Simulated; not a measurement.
# Charge state −1 of H_i (bond centre, by O) in SiO2 (P4_2/mnm)

How does the lattice of SiO2 (P4_2/mnm) respond to H_i (bond centre, by O) at charge −1, and which states lie at the filling edge? The model is a cell of 96 host atoms with 1 H put in.

Program: an electronic-structure code. Level of theory: plane-wave PAW DFT, r2SCAN; relaxation and single points of a defect supercell at fixed charge in a uniform background. Results are calculated unless marked as measured.

**1. The starting structure**

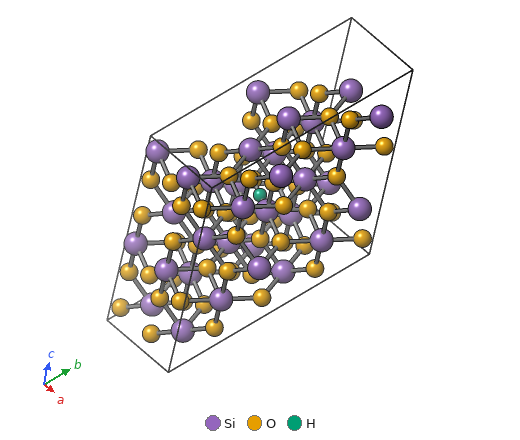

Start, viewed slightly off an axis; silicon purple, oxygen orange, hydrogen teal.

The cell holds 97 atoms: 32 Si, 64 O and 1 H. Cell: a = 9.926 Å, b = 9.926 Å, c = 11.836 Å, α = 53.4°, β = 53.4°, γ = 73.2°. It derives from SiO2 (space group P4_2/mnm). Nearest the centre at fractional (0.639, 0.736, 0.312): H97 at 0.00 Å, O81 at 0.88 Å, Si74 at 0.88 Å, O83 at 1.85 Å, O80 at 2.01 Å, O78 at 2.01 Å, O82 at 2.08 Å, Si85 at 2.08 Å. The cell carries charge −1.

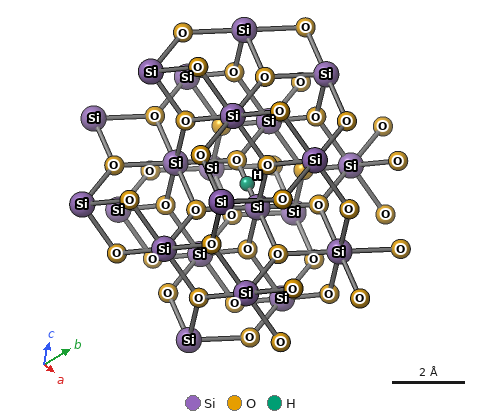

The atoms within 5 Å of the centre.

Known beforehand: the electronic dielectric constant, (3.41, 3.41, 3.58), and the static one, (11.60, 11.60, 9.01), computed on the host (DFPT, PBEsol, on the r2SCAN cell), and a cell off the functional's own equilibrium shifts the ionic part.

The cell's shortest repeat is 9.9 Å.

**2. Relaxation, r2SCAN**

Each atom starts 0.05 Å or so off its site in a random direction: a symmetric start keeps its symmetry, and would miss off-centre moves and Jahn–Teller distortions. Forces are taken at one point at (¼, ¼, ¼). The cell holds 1 electron more than the neutral one, with a uniform background that keeps it neutral on the whole.

Input file qm1.relax/input.yaml:

```yaml
crystal:
  lattice:
    - [0.0, 4.18479536, 2.66840475]
    - [4.18479536, 0.0, 2.66840475]
    - [4.18479536, 4.18479536, 0.0]
  atoms:
    - { symbol: Si, position: [0.0, 0.0, 0.0] }
    - { symbol: Si, position: [0.5, 0.5, 0.5] }
    - { symbol: Si, position: [0.25, 0.25, 0.25] }
    - { symbol: Si, position: [0.75, 0.75, 0.75] }
    - { symbol: O, position: [0.0, 0.0, 0.30610335] }
    - { symbol: O, position: [0.5, 0.5, 0.80610335] }
    - { symbol: O, position: [0.0, 0.0, 0.69389665] }
    - { symbol: O, position: [0.5, 0.5, 0.19389665] }
    - { symbol: O, position: [0.05610335, 0.44389665, 0.75] }
    - { symbol: O, position: [0.55610335, 0.94389665, 0.25] }
    - { symbol: O, position: [0.44389665, 0.05610335, 0.75] }
    - { symbol: O, position: [0.94389665, 0.55610335, 0.25] }
  supercell: [2, 2, 2]
  defects:
    - { interstitial: { symbol: H, position: [0.63901, 0.73599, 0.3125] } }
total_charge: -1
basis:
  ecutwfc: 500
  xc_grid: 2
hamiltonian:
  xc: r2scan
  pseudopotentials: { kind: paw, paw: { folder: soft_1 } }
kpoints:
  mp_grid: { grid: [1, 1, 1], shift: [0.25, 0.25, 0.25] }
scf:
  occupations: { method: fixed }
  max_iter: 60
output:
  forces: true
  charged_corrections: { epsilon: [3.41, 3.41, 3.58], static_epsilon: [11.6, 11.6, 9.01] }
relax:
  f_tol: 0.02
  max_steps: 80
  random_displacement: { amplitude: 0.05, seed: 5740 }
checkpoint:
  write: "../qm1.relax.run"
  compress: false
  write_wavefunctions: true
  write_every: 100000
```

Started as:

```console
$ dft run input.yaml --threads 8 --pin off --max-ram 22609MiB --backend cpu --events-out ev --progress --plain --runs-dir out
```

Numbers of over 12 decimals in the logs are rounded to 6 here.

The program printed:

```text
[... repeated set-up lines and file paths are left out, and long positions are rounded to six places ...]
Engine: dft, aarch64-unknown-linux-gnu
Pseudopotentials: kind: paw
Pseudopotential: Si, paw, valence charge 4, recommended cutoff 500 eV (meta_gga), soft_1/Si.paw
Pseudopotential: O, paw, valence charge 6, recommended cutoff 500 eV (meta_gga), soft_1/O.paw
Pseudopotential: H, paw, valence charge 1, recommended cutoff 500 eV (meta_gga), soft_1/H.paw
Functional definition: r2SCAN
  parameter k0 = 0.174
  parameter k1 = 0.065
  parameter a1 = 4.9479
  exchange = r2scan_x(k0 = k0, k1 = k1, a1 = a1)
  correlation = r2scan_c
Crystal: 97 atoms, lattice volume = 747.688 Å³
Basis set: ecut = 500 eV, 18959 PW (Γ), exchange–correlation on 150×150×180 points (8 copies of the dense FFT grid, shifted against one another)
Bands: 354, of which v1, the nominal top of the filled ones, is band 257 counted from 1 (256 counted from 0)
Symmetry: 1 space group operations
k-points: 1
Non-local potential: Si, projectors of the file, l = 0: 2, l = 1: 2, l = 2: 1
Non-local potential: O, projectors of the file, l = 0: 2, l = 1: 2, l = 2: 1
Non-local potential: H, projectors of the file, l = 0: 2, l = 1: 1
PAW form: soft (Blöchl's): semilocal exchange-correlation on the pseudo side does not see the compensation charge
PAW frozen core: Si, regenerated for the run's functional (the file was generated under x = pbe(κ = 0.804, μ = 0.219515), c = pbe(β = 0.066725))
PAW frozen core: O, regenerated for the run's functional (the file was generated under x = pbe(κ = 0.804, μ = 0.219515), c = pbe(β = 0.066725))
PAW one-centre angular grid: Si, 302 points (default); XC on 160 Gauss nodes
PAW one-centre angular grid: O, 302 points (default); XC on 160 Gauss nodes
PAW one-centre angular grid: H, 302 points (default); XC on 160 Gauss nodes
Initial density: superposition of atomic densities (chi_scale 0.1, normalization cell, long waves kept (reshape's long-wave potential 0.09 eV rms))
Initial wavefunctions: pseudopotential atomic-orbital guess
Functional: x = r2scan, c = r2scan; τ floored in thin density (d = 2e-4 eV/Å³)
SCF iter   1: F=—  HF=-56942.102660 eV  |F-HF|=—  |Δ(HF+E_count)|=         —  Δρ=1.49e-1  dr2=1.40e2  dr2_τ=1.90e1  ethr=3.10e-3  ⟨swp⟩=6.0  Hψ=1154  notcnv=0  defer=94
preconditioner: auto → Resta (q_TF=auto, 2.563 Å⁻¹)  ε∞=3.1  [insulator: Δε(μ)=2.086 eV  Ē_g=20.999 eV  n_scr=200 (ndim 8)  ℏωp=30.7 eV  f_vac=0.000  ε∞_Penn≈3.1]
SCF iter   2: F=—  HF=-56920.146643 eV  |F-HF|=—  |Δ(HF+E_count)|=    2.20e1  Δρ=5.36e-2  dr2=1.28e1  dr2_τ=2.71e0  ethr=3.10e-3  ⟨swp⟩=7.0  Hψ=832  notcnv=0  defer=93
SCF iter   3: F=—  HF=-56924.382663 eV  |F-HF|=—  |Δ(HF+E_count)|=    4.24e0  Δρ=3.48e-2  dr2=7.52e0  dr2_τ=7.96e-1  ethr=2.49e-3  ⟨swp⟩=4.0  Hψ=629  notcnv=0  defer=95
SCF iter   4: F=—  HF=-56924.265089 eV  |F-HF|=—  |Δ(HF+E_count)|=   1.18e-1  Δρ=1.88e-2  dr2=2.93e0  dr2_τ=2.42e-1  ethr=1.46e-3  ⟨swp⟩=4.0  Hψ=629  notcnv=0  defer=95
SCF iter   5: F=—  HF=-56924.191739 eV  |F-HF|=—  |Δ(HF+E_count)|=   7.34e-2  Δρ=5.91e-3  dr2=1.41e-1  dr2_τ=1.25e-2  ethr=5.70e-4  ⟨swp⟩=3.0  Hψ=367  notcnv=0  defer=95
SCF iter   6: F=—  HF=-56924.203384 eV  |F-HF|=—  |Δ(HF+E_count)|=   1.16e-2  Δρ=1.77e-3  dr2=1.91e-2  dr2_τ=1.62e-3  ethr=2.74e-5  ⟨swp⟩=4.0  Hψ=524  notcnv=0  defer=95
SCF iter   7: F=—  HF=-56924.205090 eV  |F-HF|=—  |Δ(HF+E_count)|=   1.71e-3  Δρ=7.36e-4  dr2=4.63e-3  dr2_τ=3.54e-4  ethr=3.72e-6  ⟨swp⟩=4.0  Hψ=525  notcnv=0  defer=95
SCF iter   8: F=—  HF=-56924.205721 eV  |F-HF|=—  |Δ(HF+E_count)|=   6.31e-4  Δρ=3.84e-4  dr2=1.73e-3  dr2_τ=4.39e-5  ethr=9.00e-7  ⟨swp⟩=2.0  Hψ=355  notcnv=0  defer=95
SCF iter   9: F=—  HF=-56924.205598 eV  |F-HF|=—  |Δ(HF+E_count)|=   1.23e-4  Δρ=2.81e-5  dr2=3.99e-6  dr2_τ=1.34e-6  ethr=3.36e-7  ⟨swp⟩=3.0  Hψ=520  notcnv=0  defer=95
SCF iter  10: F=-56924.205595 eV  HF=-56924.205599 eV  |F-HF|=4.22e-6  |Δ(HF+E_count)|=   1.49e-6  Δρ=2.01e-5  dr2=5.06e-6  dr2_τ=2.45e-7  ethr=7.76e-10  ⟨swp⟩=5.0  Hψ=874  notcnv=0
SCF 1 converged in 10 iterations: F = -56924.205595 eV  dr2 = 5.06e-6
  greatest PAW one-centre occupation: 0.900 electrons in one spin orbital (limit 2), on the O atom at site 80 (counted from 0), in its partial waves of l = 0
relax step   1: F+E_penalty+E_count = -56924.20559507 eV  Δ(F+E_penalty+E_count) = +0.000e0 eV  max|allowed force component| = 4.924e1 eV/Å  Δτ_max = 0.0000 Å  (10 SCF iters, dr2 threshold 1.00e-5 eV, accepted)
[... the SCF cycles and remarks between the steps are left out from here to the last step ...]
relax step   2: F+E_penalty+E_count = -56936.82699068 eV  Δ(F+E_penalty+E_count) = -1.262e1 eV  max|allowed force component| = 1.917e1 eV/Å  Δτ_max = 0.1638 Å  (7 SCF iters, dr2 threshold 1.00e-4 eV, accepted)
relax step   3: F+E_penalty+E_count = -56942.93947802 eV  Δ(F+E_penalty+E_count) = -6.112e0 eV  max|allowed force component| = 8.961e0 eV/Å  Δτ_max = 0.1914 Å  (6 SCF iters, dr2 threshold 1.00e-4 eV, accepted)
relax step   4: F+E_penalty+E_count = -56945.20067797 eV  Δ(F+E_penalty+E_count) = -2.261e0 eV  max|allowed force component| = 2.928e0 eV/Å  Δτ_max = 0.1975 Å  (6 SCF iters, dr2 threshold 1.00e-4 eV, accepted)
relax step   5: F+E_penalty+E_count = -56945.81888487 eV  Δ(F+E_penalty+E_count) = -6.182e-1 eV  max|allowed force component| = 1.804e0 eV/Å  Δτ_max = 0.2000 Å  (6 SCF iters, dr2 threshold 1.00e-4 eV, accepted)
relax step   6: F+E_penalty+E_count = -56946.13465396 eV  Δ(F+E_penalty+E_count) = -3.158e-1 eV  max|allowed force component| = 1.174e0 eV/Å  Δτ_max = 0.1985 Å  (6 SCF iters, dr2 threshold 1.00e-4 eV, accepted)
relax step   7: F+E_penalty+E_count = -56946.23493251 eV  Δ(F+E_penalty+E_count) = -1.003e-1 eV  max|allowed force component| = 6.719e-1 eV/Å  Δτ_max = 0.2000 Å  (6 SCF iters, dr2 threshold 1.00e-4 eV, accepted)
relax step   8: F+E_penalty+E_count = -56946.27195596 eV  Δ(F+E_penalty+E_count) = -3.702e-2 eV  max|allowed force component| = 5.600e-1 eV/Å  Δτ_max = 0.2000 Å  (6 SCF iters, dr2 threshold 1.00e-4 eV, accepted)
relax step   9: F+E_penalty+E_count = -56946.27561475 eV  Δ(F+E_penalty+E_count) = -3.659e-3 eV  max|allowed force component| = 5.441e-1 eV/Å  Δτ_max = 0.1930 Å  (6 SCF iters, dr2 threshold 1.00e-4 eV, accepted)
relax step  10: F+E_penalty+E_count = -56946.31714343 eV  Δ(F+E_penalty+E_count) = -4.153e-2 eV  max|allowed force component| = 5.251e-1 eV/Å  Δτ_max = 0.2000 Å  (6 SCF iters, dr2 threshold 1.00e-4 eV, accepted)
relax step  11: F+E_penalty+E_count = -56946.33974153 eV  Δ(F+E_penalty+E_count) = -2.260e-2 eV  max|allowed force component| = 1.132e-1 eV/Å  Δτ_max = 0.1744 Å  (6 SCF iters, dr2 threshold 1.00e-4 eV, accepted)
relax step  12: F+E_penalty+E_count = -56946.34404544 eV  Δ(F+E_penalty+E_count) = -4.304e-3 eV  max|allowed force component| = 6.849e-2 eV/Å  Δτ_max = 0.0453 Å  (6 SCF iters, dr2 threshold 8.01e-7 eV, accepted)
relax step  13: F+E_penalty+E_count = -56946.34493463 eV  Δ(F+E_penalty+E_count) = -8.892e-4 eV  max|allowed force component| = 8.613e-2 eV/Å  Δτ_max = 0.0262 Å  (7 SCF iters, accepted)
relax step  14: F+E_penalty+E_count = -56946.34502267 eV  Δ(F+E_penalty+E_count) = -8.804e-5 eV  max|allowed force component| = 4.434e-2 eV/Å  Δτ_max = 0.0170 Å  (4 SCF iters, dr2 threshold 2.72e-6 eV, accepted)
relax step  15: F+E_penalty+E_count = -56946.34547413 eV  Δ(F+E_penalty+E_count) = -4.515e-4 eV  max|allowed force component| = 8.244e-3 eV/Å  Δτ_max = 0.0145 Å  (5 SCF iters, dr2 threshold 5.21e-7 eV, accepted)
iter 1 solved again at ethr=3.37e-11 eV; its pass at ethr=3.10e-3 eV (dr2=1.73e-7 eV) is discarded
SCF iter   1: F=—  HF=-56946.345474 eV  |F-HF|=—  |Δ(HF+E_count)|=         —  Δρ=6.18e-6  dr2=1.73e-7  dr2_τ=5.20e-8  ethr=3.37e-11  ⟨swp⟩=1.0  Hψ=795  notcnv=0  defer=88
SCF iter   2: F=-56946.345474 eV  HF=-56946.345474 eV  |F-HF|=1.23e-8  |Δ(HF+E_count)|=   1.16e-8  Δρ=2.38e-6  dr2=2.61e-8  dr2_τ=2.11e-9  ethr=1.95e-11  ⟨swp⟩=3.0  Hψ=1081  notcnv=0
SCF 16 converged in 2 iterations: F = -56946.345474 eV  dr2 = 2.61e-8
relax step  16: F+E_penalty+E_count = -56946.34547419 eV  Δ(F+E_penalty+E_count) = -5.632e-8 eV  max|allowed force component| = 8.259e-3 eV/Å  Δτ_max = 0.0000 Å  (2 SCF iters, accepted)
NSCF: frozen V_eff on 1 k-points
the band table was solved once a step of the walk had ended and its energy, with any forces and stress, was formed, with the checks that follow a solve (1754 applications of the Hamiltonian). They found nothing against the state; [...]
iter 1 solved again at ethr=5.09e-12 eV; its pass at ethr=3.10e-3 eV (dr2=2.62e-8 eV) is discarded
SCF iter   1: F=—  HF=-56946.345474 eV  |F-HF|=—  |Δ(HF+E_count)|=         —  Δρ=2.38e-6  dr2=2.61e-8  dr2_τ=2.11e-9  ethr=5.09e-12  ⟨swp⟩=1.0  Hψ=986  notcnv=0
SCF iter   2: F=-56946.345474 eV  HF=-56946.345474 eV  |F-HF|=2.20e-9  |Δ(HF+E_count)|=   5.73e-9  Δρ=1.13e-6  dr2=6.49e-9  dr2_τ=2.13e-10  ethr=5.08e-12  ⟨swp⟩=3.0  Hψ=811  notcnv=0
SCF 17 converged in 2 iterations: F = -56946.345474 eV  dr2 = 6.49e-9
NSCF: frozen V_eff on 1 k-points
the band table was solved once a step of the walk had ended and its energy, with any forces and stress, was formed, with the checks that follow a solve (1144 applications of the Hamiltonian). They found nothing against the state; [...]
SCF converged after 2 iterations
Free energy (F): -56946.345474 eV
Harris-Foulkes:  -56946.345474 eV  (|F-HF|=2.20e-9)
Internal energy: -56946.345474 eV  (E = F + TS)
E sigma→0 (E₀):  -56946.345474 eV
Fermi energy:    12.580882 eV
--- Per-component energies (eV) ---
  E_band       = 690.181980
  E_kinetic    = 12752.541489
  E_local      = -19428.987500  (includes V_loc(G=0)·N_el)
  E_nonlocal   = 3938.925573
  E_hartree    = 7176.178327
  E_xc         = -6378.717386
  E_vxc        = -8393.049798  (∫ρ·V_xc dr)
  E_paw        = -27205.431525  (= ΣΔE_a)
  E_vpaw       = -3030.365738  (= ΣTr[D̂ρ^β])
  E_aug_tail   = 0.019768  (compensation charges beyond the density's cutoff)
  E_vtau       = 498.741474  (kinetic-family band-sum trace: ∫τ·v_τ [+ j·A + Jᵃ·Aᵃ] dr)
  E_ewald      = -27796.384130
  E_core_change = -4.490091  (= ΣΔE_core)
  E_smearing   = -0.000000  (= −TS)
  E_closure    = -0.000000  (closes the sum)
  E_deformation_potential = -19.246565  (in the stress; not in F)
  Σ components = -56946.345474   (vs F -56946.345474, Δ=0.00e0)
--- Forces (eV/Å), atoms counted from 1 ---
  atom   1  Si    -0.00551911     0.00105304     0.00498658
  atom   2  Si    -0.00051510     0.00131628    -0.00133138
  [... 25 atoms left out ...]
  atom  28  Si     0.00432747    -0.00532328    -0.00392032
  [... 45 atoms left out ...]
  atom  74  Si    -0.00125144     0.00005066    -0.00043992
  [... 3 atoms left out ...]
  atom  78  O      0.00062680     0.00181450     0.00149194
  [... 1 atom left out ...]
  atom  80  O     -0.00128369     0.00169328     0.00362161
  atom  81  O     -0.00099880    -0.00134322     0.00091437
  atom  82  O     -0.00087564     0.00063913    -0.00266310
  atom  83  O     -0.00333141     0.00321798     0.00135020
  atom  84  O      0.00055475    -0.00048010     0.00110551
  atom  85  Si     0.00008900     0.00028523     0.00091457
  [... 11 atoms left out ...]
  atom  97  H     -0.00375639     0.00082216     0.00552266
  max |Σ_I F_I| component: 8.04e-3 eV/Å
--- Charged-cell corrections in eV (Makov–Payne, q = -1.000 e, ε = [11.600, 11.600, 9.010]) ---
  F (periodic)     = -56946.345474  (uncorrected; the corrections below are reported, never added to it)
  E_corr1          = +0.214881  (monopole, q²α_M/2ε̄L, of the cell on which ε is isotropic)
  F Makov-Payne    = -56946.130593  (F + E_corr1; no measured alignment; for a localised charge, not one spread in a band: unchecked)
  no potential alignment in this run, which stands beside a crystal: run the host's input off dft write-host-input, and read the two finished runs by dft place-levels (neither reads a slab, a wire or a sheet, whose cell leaves a vacuum)
--- Band table (eV) ---
  k-point 0: bands = ["-13.3787", "-12.6813", "-12.4782", "-12.4362", [... 346 left out ...] "23.9360", "23.9618", "24.0283", "24.0946"]
--- Relaxed structure (16 steps of the walk, 16 accepted, 0 SCFs on fresh bases) ---
  F+E_penalty+E_count = -56946.34547419 eV   max|allowed force component| = 8.259e-3 eV/Å
  atoms:
    - { symbol: Si, position: [0.004645, 0.005757, -0.005654] }
    - { symbol: Si, position: [0.250521, 0.248024, 0.251514] }
    [... 25 atoms left out ...]
    - { symbol: Si, position: [0.369722, 0.867543, 0.384961] }
    [... 45 atoms left out ...]
    - { symbol: Si, position: [0.765363, 0.751689, 0.245598] }
    [... 3 atoms left out ...]
    - { symbol: O, position: [0.750610, 0.750416, 0.402907] }
    [... 1 atom left out ...]
    - { symbol: O, position: [0.768504, 0.738787, 0.079888] }
    - { symbol: O, position: [0.466746, 0.696225, 0.441714] }
    - { symbol: O, position: [0.797024, 0.993434, 0.111707] }
    - { symbol: O, position: [0.718640, 0.531193, 0.376148] }
    - { symbol: O, position: [0.978657, 0.780791, 0.120700] }
    - { symbol: Si, position: [0.492420, 0.501750, 0.505292] }
    [... 11 atoms left out ...]
    - { symbol: H, position: [0.631531, 0.809796, 0.232173] }
```

It took 3.1 min on 8 threads of Arm Neoverse V2, shared host; peak memory 2.5 GiB.

The steps of the relaxation:

| step | energy less that of the first step (eV) | largest force component (eV/Å) |
| --- | --- | --- |
| 1 | 0.0000 | 49.2421 |
| 2 | -12.6214 | 19.1660 |
| 3 | -18.7339 | 8.9611 |
| 4 | -20.9951 | 2.9282 |
| 5 | -21.6133 | 1.8042 |
| 6 | -21.9291 | 1.1738 |
| 7 | -22.0293 | 0.6719 |
| 8 | -22.0664 | 0.5600 |
| 9 | -22.0700 | 0.5441 |
| 10 | -22.1115 | 0.5251 |
| 11 | -22.1341 | 0.1132 |
| 12 | -22.1384 | 0.0685 |
| 13 | -22.1393 | 0.0861 |
| 14 | -22.1394 | 0.0443 |
| 15 | -22.1399 | 0.0082 |
| 16 | -22.1399 | 0.0083 |

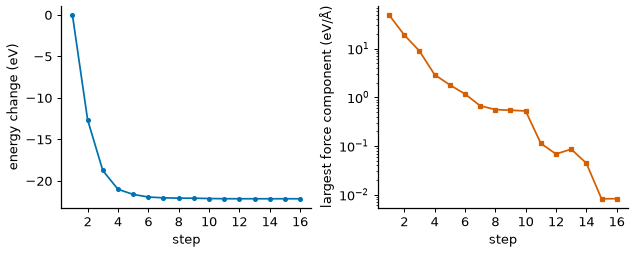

Energy and largest force along the relaxation.

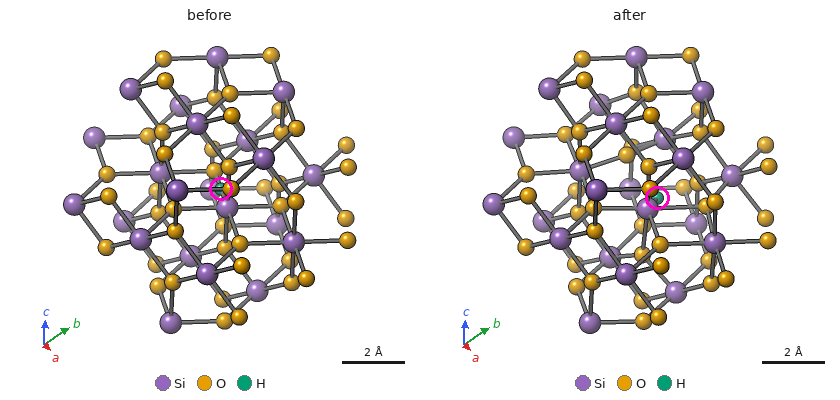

Before and after: the atoms that start within 5 Å of the centre. H97, which moves most, is ringed if it is among them.

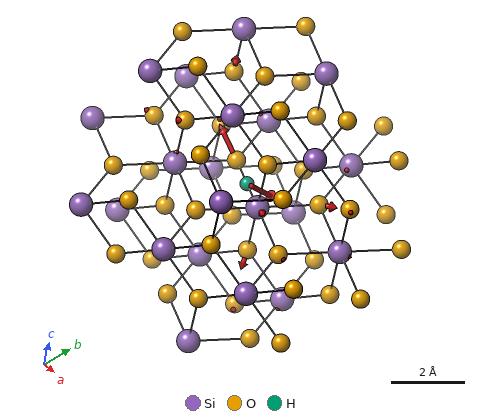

Displacements in the relaxation from the typed sites near the centre, exaggerated, the mean shift taken out; the longest in the cell stands for 0.82 Å.

The atoms that moved most (Å, from the sites as typed, ahead of the random displacement, the mean shift of all atoms taken out):

| atom | dx | dy | dz | length |
| --- | --- | --- | --- | --- |
| H97 | -0.053 | -0.733 | 0.358 | 0.817 |
| O81 | 0.344 | 0.047 | -0.461 | 0.577 |
| O80 | -0.235 | 0.014 | 0.043 | 0.240 |
| O82 | 0.070 | 0.049 | 0.220 | 0.236 |
| O44 | 0.165 | -0.111 | -0.082 | 0.215 |
| Si74 | -0.022 | 0.094 | 0.095 | 0.135 |
| O89 | -0.027 | 0.095 | -0.043 | 0.108 |
| O22 | 0.012 | 0.001 | -0.088 | 0.088 |

The largest force component ends at 0.0083 eV/Å, within the tolerance of 0.02 eV/Å. The energy fell by 22.14 eV, counted from the randomly displaced start.

Neighbours of H97 at the end:

| atom | distance (Å) |
| --- | --- |
| Si74 | 1.350 |
| O81 | 1.730 |
| O80 | 1.906 |
| O82 | 1.973 |
| O53 | 1.981 |
| Si28 | 2.264 |
| O83 | 2.461 |
| Si51 | 2.538 |
| O55 | 2.561 |

Among the bonds that opened: O81–Si74 1.76 to 2.39 Å.

(Part 1 of 2 ends here.)

[Logs are printed without paths, hosts, clocks, repeated set-up lines and the standing remarks that a program may print on its own settings, such as how far it seeks lower states.]

[Hosts, paths, dates, database ids (printed as entryN), source tags and the programs' standing remarks are cut or masked in the printed files.]

[A defect's name tells the site on which it was built; relaxed atoms can leave that site.]

[For some hosts the program warned that the k-mesh of the response run may be too coarse for force constants and the static dielectric constant; such warnings are not shown here.]
